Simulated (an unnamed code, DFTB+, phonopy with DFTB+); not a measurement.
# AlAs (P6_3mc): cheap methods against DFT phonons, part 2 of 4

Aim: how near do cheap force models come to DFT for the phonons of AlAs (P6_3mc)?

unnamed code; DFT LDA, scalar-relativistic, plane waves, PAW (first level; the others are named where they enter).

So far. Step 2 (A first look): A gap of 1.7 eV opens on this mesh, so the crystal is taken as an insulator; the start stands at -1.7 GPa. Step 4 (Tight relaxation): The pressure is down to 1.9e-4 GPa, small enough for phonons.

**5. Linear response in the unnamed code**

Linear response needs no supercell and no finite shift, so it serves as the reference. The response to a field is asked too, for the Born charges and infrared strengths. Its interpolated bands hold the LO-TO term, so only solved modes are compared with the displaced cells.

input.yaml reads:

```yaml
crystal:
  lattice:
    - [3.9710127119, 2.9e-09, 0.0]
    - [-1.9855063584, 3.4389978858, 0.0]
    - [0.0, 0.0, 6.528579755]
  atoms:
    - { symbol: Al, position: [0.3333333333, 0.6666666667, 0.0007861117] }
    - { symbol: Al, position: [0.6666666667, 0.3333333333, 0.5007861117] }
    - { symbol: As, position: [0.3333333333, 0.6666666667, 0.3752138883] }
    - { symbol: As, position: [0.6666666667, 0.3333333333, 0.8752138883] }
kpoints:
  mp_grid: { grid: [9, 9, 4] }
hamiltonian:
  xc: lda
scf:
  occupations: { method: fixed }
output:
  eigenvalues: true
phonons:
  method: dfpt
  dielectric: true
  rigid_motions: translations
  qmesh: [3, 3, 2]
  temperatures: { t_max: 1000, t_step: 50 }
  qpath:
    path:
      - [[0.0, 0.0, 0.0], [0.5, 0.0, 0.0], [0.33333333, 0.33333333, 0.0], [0.0, 0.0, 0.0], [0.0, 0.0, 0.5], [0.5, 0.0, 0.5], [0.33333333, 0.33333333, 0.5], [0.0, 0.0, 0.5]]
      - [[0.5, 0.0, 0.5], [0.5, 0.0, 0.0]]
      - [[0.33333333, 0.33333333, 0.5], [0.33333333, 0.33333333, 0.0]]
    npoints: 12
```

The run is started by

```sh
$ dft run input.yaml --threads 2 --pin off --max-ram 5120MiB --backend cpu --events-out ev --progress --plain --runs-dir out
```

Numbers of over 12 decimals in the logs are rounded to 6 here.

Log:

```text
Warning: phonons: the dynamical matrix that this run interpolates holds no multipole term above the dipole-dipole one, and a site of this crystal is no centre of inversion, so its interpolated transverse optical and acoustic branches and sound speeds can stay off near Gamma, and the density of states and the thermodynamics with them. What a run solves at a wave vector of phonons.qpoints, Gamma apart, where the deck admits one, is free of this, and under fd what a larger phonons.supercell samples
[...]
Crystal: 4 atoms, lattice volume = 89.156 Å³
Basis set: ecut = 420 eV, 1761 PW (Γ), exchange–correlation on 54×54×96 points (8 copies of the dense FFT grid, shifted against one another)
Bands: 22, of which v1, the nominal top of the filled ones, is band 18 counted from 1 (17 counted from 0)
Symmetry: 12 space group operations
k-points: 95 of 324 (irreducible under 2 space group operations, time reversal used)
[...]
SCF iter   1: F=—  HF=-10574.965964 eV  |F-HF|=—  |Δ(HF+E_count)|=         —  Δρ=3.88e-3  dr2=6.37e-3  ethr=1.77e-3  ⟨swp⟩=5.0  Hψ=8524  notcnv=0  defer=181
[...]
SCF iter   9: F=-10574.963781 eV  HF=-10574.963781 eV  |F-HF|=3.64e-12  |Δ(HF+E_count)|=  1.46e-11  Δρ=6.33e-8  dr2=4.58e-12  ethr=1.00e-12  ⟨swp⟩=6.3  Hψ=10429  notcnv=0
SCF 1 converged in 9 iterations: F = -10574.963781 eV  dr2 = 4.58e-12
[...]
NSCF: frozen V_eff on 4 k-points
DFPT response loops at Γ: preconditioner auto → Resta (q_TF=auto, 2.346 Å⁻¹)  ε∞=6.0 (no band partly filled); β = 1.00, the filter's whole step (`scf.mixing.beta` (0.50) is not read by the response loops at its default; to damp them type it under 1.00, their step now; it binds the ground state too); Broyden in place of MSR1
── the response to a field inside a basis, on 12×12×6 k-points: an SCF that follows is theirs, and a resumed run solves both again ──
Bands: 19, of which v1, the nominal top of the filled ones, is band 18 counted from 1 (17 counted from 0)
k-points: 126 of 864 (irreducible under 4 space group operations, time reversal used)
[...]
Eigensolver: Dense (126 Hₖ)
SCF iter   1: F=—  HF=-10574.956693 eV  |F-HF|=—  |Δ(HF+E_count)|=         —  Δρ=8.28e-5  dr2=3.22e-6  ethr=1.00e-1
[...]
SCF iter   4: F=-10574.956690 eV  HF=-10574.956690 eV  |F-HF|=2.10e-9  |Δ(HF+E_count)|=   7.77e-8  Δρ=2.85e-6  dr2=8.58e-9  ethr=7.77e-10
SCF 1 converged in 4 iterations: F = -10574.956690 eV  dr2 = 8.58e-9
[...]
WARN: field response: ε∞ stands inside a basis, on 12×12×6 points; the force constants stand on the 9×9×4 k-mesh, whose period is 9.09 times the interband length at k = (0.0000, 0.0000, 0.0000), direct gap 1.744 eV, under 14: take them and everything formed from them as unconverged, and compare with a denser kpoints.mp_grid
[...]
DFPT response loops at q = (0, 0, -0.5) (fractional): preconditioner auto → Resta (q_TF=auto, 2.346 Å⁻¹)  ε∞=6.0 (no band partly filled); β = 1.00, the filter's whole step (`scf.mixing.beta` (0.50) is not read by the response loops at its default; to damp them type it under 1.00, their step now; it binds the ground state too); Broyden in place of MSR1
[...]
SCF converged after 9 iterations
Free energy (F): -10574.963781 eV
[...]
Internal energy: -10574.963781 eV  (E = F + TS)
E sigma→0 (E₀):  -10574.963781 eV
Fermi energy:    6.411394 eV
[...]
--- Band table (eV; the first three rows and the last of 95) ---
  k-point 0: bands = [... 14 lower, 5.4270, 6.2777, 6.4114, 6.4114, 8.1555, 8.4078, 10.3931, 10.3931]
  k-point 1: bands = [... 14 lower, 5.5470, 5.5470, 6.2365, 6.2365, 8.3644, 9.3617, 10.5310, 10.5310]
  k-point 2: bands = [... 14 lower, 5.8652, 5.8652, 5.8652, 5.8652, 8.9393, 8.9393, 10.9724, 10.9724]
  k-point 94: bands = [... 14 lower, 3.7506, 3.7506, 4.7338, 4.7338, 9.3986, 9.3986, 11.1851, 11.1851]
--- Phonons (Γ-DFPT): 4 representative perturbations + reference, on 95 of 324 k-points (Σ response iterations 12) ---
  k mesh reduced under 2 symmetry operations, with k and −k counted as one. Each operation leaves every solved perturbation unchanged. A smaller set is not considered because the run solves the response to a homogeneous field
  ASR residual: 2.551e-5 → 0.000e0 eV/Å²; symmetrization residual: 7.312e-6 eV/Å²
  ASR residual per site (eV/Å²): 1.21e-5 1.21e-5 2.55e-5 2.55e-5
  Γ frequencies (cm⁻¹): 0.00 0.00 0.00 68.23 68.23 210.72 346.37 346.37 353.97 357.32 357.32 363.63
  ε∞ (high-frequency dielectric tensor):
        9.304570     0.000000     0.000000
        0.000000     9.304570     0.000000
       -0.000000     0.000000     9.703785
  ε⁰ (static dielectric tensor: ions relaxed, cell fixed):
       11.197020     0.000000     0.000000
        0.000000    11.197020    -0.000000
       -0.000000    -0.000000    11.969944
  ε⁰ − ε∞ (ionic part):
        1.892449    -0.000000     0.000000
       -0.000000     1.892449    -0.000000
        0.000000    -0.000000     2.266159
  softest optical mode at Γ: 68.23 cm⁻¹; the repairs (sum rule, projections) moved no ω² at Γ by more than (1.00 cm⁻¹)²
  Born effective charges Z* (e; rows j = field, columns β = displacement):
    site 0:
         2.08385    0.00000   -0.00000
         0.00000    2.08385   -0.00000
        -0.00000   -0.00000    2.25894
    site 1:
         2.08385    0.00000    0.00000
         0.00000    2.08385    0.00000
        -0.00000    0.00000    2.25894
    site 2:
        -2.08385   -0.00000    0.00000
        -0.00000   -2.08385   -0.00000
         0.00000    0.00000   -2.25894
    site 3:
        -2.08385   -0.00000   -0.00000
        -0.00000   -2.08385    0.00000
        -0.00000   -0.00000   -2.25894
  Z* charge neutrality: 4.045e-3 e pre-enforcement
  solved inside a basis spanned on kpoints, on 12×12×6 k-points, its susceptibility summed on 14×14×8: ε∞ is read to err by 4.0e-2, Z* by 1.8e-2 e (field_mesh: kpoints solves on kpoints); Z* is corrected for what the basis lacks
  optical modes at Γ without the LO–TO term, one row a degenerate level:
      ω (cm⁻¹)  modes    IR ((D/Å)²/amu)
         68.23      2             0.0000
        210.72      1             0.0000
        346.37      2             0.0000
        353.97      1            11.8691
        357.32      2            20.2009
        363.63      1             0.0000
  optical modes at Γ + LO–TO along q̂ = [1.0000, 0.0000, 0.0000]:
      ω (cm⁻¹)  modes    IR ((D/Å)²/amu)
         68.23      2             0.0000
        210.72      1             0.0000
        346.37      2             0.0000
        353.97      1            11.8691
        357.32      1            10.1004
        363.63      1             0.0000
        391.98      1            10.1004
  optical modes at Γ + LO–TO along q̂ = [0.0000, 1.0000, 0.0000]:
      ω (cm⁻¹)  modes    IR ((D/Å)²/amu)
         68.23      2             0.0000
        210.72      1             0.0000
        346.37      2             0.0000
        353.97      1            11.8691
        357.32      1            10.1004
        363.63      1             0.0000
        391.98      1            10.1004
  optical modes at Γ + LO–TO along q̂ = [0.0000, 0.0000, 1.0000]:
      ω (cm⁻¹)  modes    IR ((D/Å)²/amu)
         68.23      2             0.0000
        210.72      1             0.0000
        346.37      2             0.0000
        357.32      2            20.2009
        363.63      1             0.0000
        393.14      1            11.8691
--- Phonons (arbitrary-q DFPT): 6 irreducible q on the 3×3×2 mesh ---
  q = [0.0000, 0.0000, 0.0000] (star 1, of the zone-centre solve; hermiticity 6.63e-7, symmetrization 3.56e-7): -0.00 0.00 0.00 68.23 68.23 210.72 346.37 346.37 353.97 357.32 357.32 363.63
  q = [0.0000, 0.0000, -0.5000] (star 1, 4 solved perturbations in 276 linear systems a pass and spin channel, the states on 95 of 324 k-point pairs; hermiticity 2.99e-7, symmetrization 8.51e-9): 57.54 57.54 57.54 57.54 147.37 147.37 350.95 350.95 350.95 350.95 380.41 380.41
  q = [0.0000, 0.3333, 0.0000] (star 6, 12 solved perturbations on 180 of 324 k-point pairs; hermiticity 8.12e-7, symmetrization 6.81e-7): 64.81 86.19 90.84 134.13 157.16 198.86 332.83 333.41 338.68 348.51 354.22 378.54
[...]
sum rule: each row above includes the acoustic sum rule's correction from the zone centre's row sums; it moved no ω² by more than (0.35 cm⁻¹)²
  mesh force constants: q→R imaginary residual 1.46e-16; ASR residual 2.551e-5 → 0.000e0 eV/Å²; symmetrization residual 8.882e-15 eV/Å²
  interpolated dispersion: 112 rows × 12 modes
  density of states and harmonic sums: on the 18×18×10 q-mesh, interpolated from the force constants of a 3×3×2 supercell (with the dipole–dipole term)
  largest difference from the sums on the solved wave vectors: F 3.59e-2 eV, S 5.02e-5 and C_V 1.43e-5 eV/K
  zero-point energy: 0.175167 eV/cell   skipped modes (ω ≤ 0): 3   left out of the sums: 7.72e-5 of the cell's modes: C_V's classical limit lies that fraction below 3 k_B per atom; for a crystal, a wire or a layer, F and S can be off by more, and a phonons.interpolated_qmesh denser along its periods is the remedy for the sampling
```

It took 3.4 min on 2 threads of AMD EPYC 9R45, shared host; peak memory 1.2 GiB; 6.8 min of CPU time.

Numbers from this step:

```yaml
sum_rule_residual_before_enforcement: 2.55e-5 eV/Å²
miss_of_the_charge_sum_rule: 0.004045 e
estimated_error_of_the_dielectric_tensor: 0.04019
estimated_error_of_the_born_charges: 0.01753 e
lowest_frequency_on_the_path: 0 cm⁻¹
share_of_modes_beyond_3i_cm_minus1_on_the_dense_interpolated_mesh: 0
mean_frequency: 235.5 cm⁻¹
debye_temperature_second_moment: 490 K
logarithmic_mean_frequency: 198.8 cm⁻¹
highest_optical_zone_centre_mode_no_lo_to_term: 363.6 cm⁻¹
lowest_optical_zone_centre_mode: 68.23 cm⁻¹
mean_high_frequency_dielectric_constant: 9.438
largest_born_charge_in_size_third_of_the_trace: 2.142 e
mean_static_dielectric_constant: 11.45
```

Frequencies (cm⁻¹) at each irreducible wavevector; negative means imaginary. Frequencies by wavevector:

| q (fractions) | star | mode 1 | mode 2 | mode 3 | mode 4 | mode 10 | mode 11 | mode 12 |
| --- | --- | --- | --- | --- | --- | --- | --- | --- |
| 0 0 0 | 1 | 0 | 0 | 0 | 68.23 | 357.3 | 357.3 | 363.6 |
| 0 0 -0.5 | 1 | 57.54 | 57.54 | 57.54 | 57.54 | 350.9 | 380.4 | 380.4 |
| 0 0.3333 0 | 6 | 64.81 | 86.19 | 90.84 | 134.1 | 348.5 | 354.2 | 378.5 |
| 0 0.3333 -0.5 | 6 | 85.07 | 85.07 | 96.02 | 96.02 | 338.4 | 378.6 | 378.6 |
| 0.3333 0.3333 0 | 2 | 120.7 | 120.7 | 121.3 | 134.3 | 337.2 | 337.2 | 357 |
| 0.3333 0.3333 -0.5 | 2 | 82.86 | 82.86 | 132.2 | 132.2 | 342.4 | 353.7 | 353.7 |

No LO-TO term; unit eigenvectors of the mass-weighted matrix. The modes at Γ (shares of kinetic energy by element, %):

| mode | frequency (cm⁻¹) | Al % | As % |
| --- | --- | --- | --- |
| 1 | 0.0 | 26 | 74 |
| 2 | 0.0 | 26 | 74 |
| 3 | 0.0 | 26 | 74 |
| 4 | 68.2 | 25 | 75 |
| 5 | 68.2 | 25 | 75 |
| 6 | 210.7 | 2 | 98 |
| 7 | 346.4 | 75 | 25 |
| 8 | 346.4 | 75 | 25 |
| 9 | 354.0 | 74 | 26 |
| 10 | 357.3 | 74 | 26 |
| 11 | 357.3 | 74 | 26 |
| 12 | 363.6 | 98 | 2 |

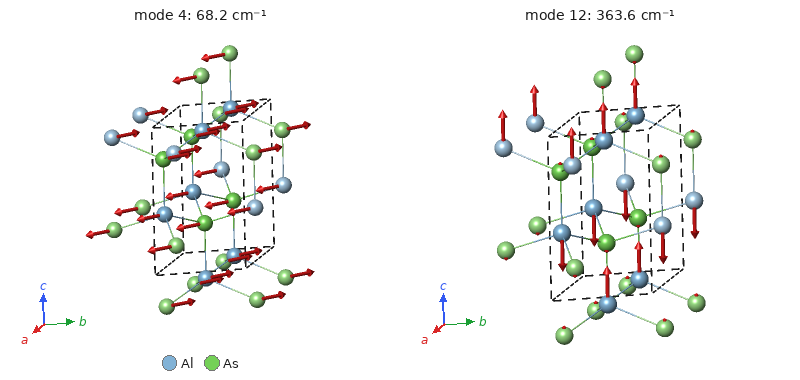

Displacement patterns of modes 4 and 12 at Γ; arrows are exaggerated. 2×1×1 cells are drawn. Some periodic images of atoms are drawn too.

Transverse modes. Infrared lines, with heights relative to the strongest:

| position (cm⁻¹) | label | IR intensity ((D/Å)²/amu), degenerate modes summed, relative |
| --- | --- | --- |
| 68 | E2 | 0.0 |
| 211 | B1 | 0.0 |
| 346 | E2 | 0.0 |
| 354 | A1 | 59 |
| 357 | E1 | 100 |
| 364 | B1 | 0.0 |

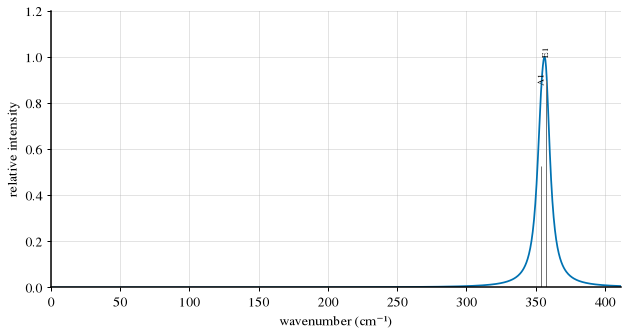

The infrared spectrum, broadened with Lorentzians of width 8 cm⁻¹; bars mark the lines.

The lowest mode on the 3×3×2 mesh, acoustic ones at Γ apart, lies at 58 cm⁻¹.

**6. Atoms to rest in the given cell, DFTB+ GFN1-xTB**

The cell is kept, and the atoms are brought to rest at this level, so that the force constants belong to its own geometry. Extended tight binding keeps a minimal basis and fitted matrix elements, to save cost against DFT; its parameters were fitted to molecules.

This step: GFN1-xTB tight binding, periodic (DFTB+ 25.1).

relax.py reads:

```python
import os
import numpy as np
from ase.io import read, write
from ase.units import Rydberg
from ase.calculators.dftb import Dftb
from ase.constraints import FixSymmetry
from ase.optimize import BFGS

def calculator(label):
    return Dftb(label=label, directory=label, kpts={'size': (9, 9, 4), 'gamma': True}, Hamiltonian_='xTB', Hamiltonian_Method='GFN1-xTB', Hamiltonian_SCCTolerance=1e-8, Hamiltonian_MaxSCCIterations=200, Hamiltonian_Filling='Fermi { Temperature [K] = 300 }', Hamiltonian_Mixer='Broyden { MixingParameter = 0.1 }')

atoms = read('POSCAR')
atoms.set_constraint(FixSymmetry(atoms))
atoms.calc = calculator('relax')
opt = BFGS(atoms, trajectory='relax.traj')
if not opt.run(fmax=0.002, steps=60):
    raise RuntimeError('relaxation not converged')
print('cell', atoms.cell.cellpar().round(4), 'volume per atom', round(atoms.get_volume() / len(atoms), 4))
atoms.set_constraint()
if not os.environ.get('OMPI_COMM_WORLD_RANK', '0').strip('0'):
    write('POSCAR_relaxed', atoms, format='vasp', direct=True, parallel=False)
```

POSCAR reads:

```
Al As
 1.0000000000000000
     3.9710127118963419    0.0000000028645082    0.0000000000000000
    -1.9855063584289077    3.4389978858209140    0.0000000000000000
     0.0000000000000000    0.0000000000000000    6.5285797550000000
 Al  As 
   2   2
Direct
  0.3333333333333334  0.6666666666666666  0.0007861117000000
  0.6666666666666669  0.3333333333333333  0.5007861117000001
  0.3333333333333334  0.6666666666666666  0.3752138883000001
  0.6666666666666669  0.3333333333333333  0.8752138883000000
```

The run is started by

```sh
$ OMP_NUM_THREADS=2 python relax.py
```

Log:

```text
[clock times left out]
Step          Energy          fmax
BFGS:    0     -203.586921        0.062453
BFGS:    1     -203.587119        0.049188
BFGS:    2     -203.587441        0.000826
cell [  3.971    3.971    6.5286  90.      90.     120.    ] volume per atom 22.2891
```

No atom moved by 0.005 Å in the relaxation.

The free energy falls by 0.1 meV an atom, and the optimiser's largest gradient ends at 8.3e-4 eV/Å.

**7. Displaced cells, DFTB+ GFN1-xTB**

Moving one atom of a 3×3×2 supercell by 0.03 Å and reading all forces gives a row of force constants; symmetry keeps the number of cells small.

forces.py reads:

```python
import os
import numpy as np
from ase.io import read, write
from ase.units import Rydberg
from ase.calculators.dftb import Dftb
from glob import glob

def calculator(label):
    return Dftb(label=label, directory=label, kpts={'size': (3, 3, 2), 'gamma': True}, Hamiltonian_='xTB', Hamiltonian_Method='GFN1-xTB', Hamiltonian_SCCTolerance=1e-8, Hamiltonian_MaxSCCIterations=200, Hamiltonian_Filling='Fermi { Temperature [K] = 300 }', Hamiltonian_Mixer='Broyden { MixingParameter = 0.1 }')

forces = []
for name in sorted(glob('POSCAR-*')):
    atoms = read(name, format='vasp')
    atoms.calc = calculator(name.replace('POSCAR', 'disp'))
    forces.append(atoms.get_forces())
    print(name, 'energy', round(atoms.get_potential_energy(), 6), 'eV  largest force', round(float(abs(forces[-1]).max()), 5), 'eV/A', flush=True)
np.save('forces.npy', np.array(forces))
```

POSCAR reads:

```
Al As
 1.0000000000000000
     3.9710127133075592    0.0000000000000000    0.0000000000000000
    -1.9855063816537797    3.4389978740415610    0.0000000000000000
     0.0000000000000000    0.0000000000000000    6.5285797999999984
 Al  As 
   2   2
Direct
  0.3333333333333333  0.6666666666666667  0.0014295000000000
  0.6666666666666665  0.3333333333333334  0.5014295000000000
  0.3333333333333333  0.6666666666666667  0.3745705000000000
  0.6666666666666665  0.3333333333333334  0.8745704999999998
```

displace.py reads:

```python
import phonopy
from phonopy.interface.calculator import read_crystal_structure, write_supercells_with_displacements
cell, info = read_crystal_structure('POSCAR', interface_mode='vasp')
ph = phonopy.Phonopy(cell, supercell_matrix=[3, 3, 2], primitive_matrix='P')
ph.generate_displacements(distance=0.03)
write_supercells_with_displacements('vasp', ph.supercell, ph.supercells_with_displacements)
ph.save('phonopy_disp.yaml')
print(len(ph.supercells_with_displacements), 'displaced supercells of', len(ph.supercell), 'atoms')
```

The run is started by

```sh
$ python displace.py
$ OMP_NUM_THREADS=2 python forces.py
```

Log:

```text
POSCAR-001 energy -3664.570379 eV  largest force 0.18299 eV/A
POSCAR-002 energy -3664.5704 eV  largest force 0.17142 eV/A
POSCAR-003 energy -3664.569718 eV  largest force 0.20784 eV/A
POSCAR-004 energy -3664.569699 eV  largest force 0.21871 eV/A
```

The largest force components lie between 0.17 and 0.22 eV/Å.

(Part 2 of 4 ends here.)

[Host names and launcher messages were left out of these logs when they were recorded.]

[Logs are printed without paths, hosts, clocks, repeated set-up lines and the standing remarks that a program may print on its own settings, such as how far it seeks lower states.]

[Hosts, paths, dates, database ids (printed as entryN), source tags and the programs' standing remarks are cut or masked in the printed files.]
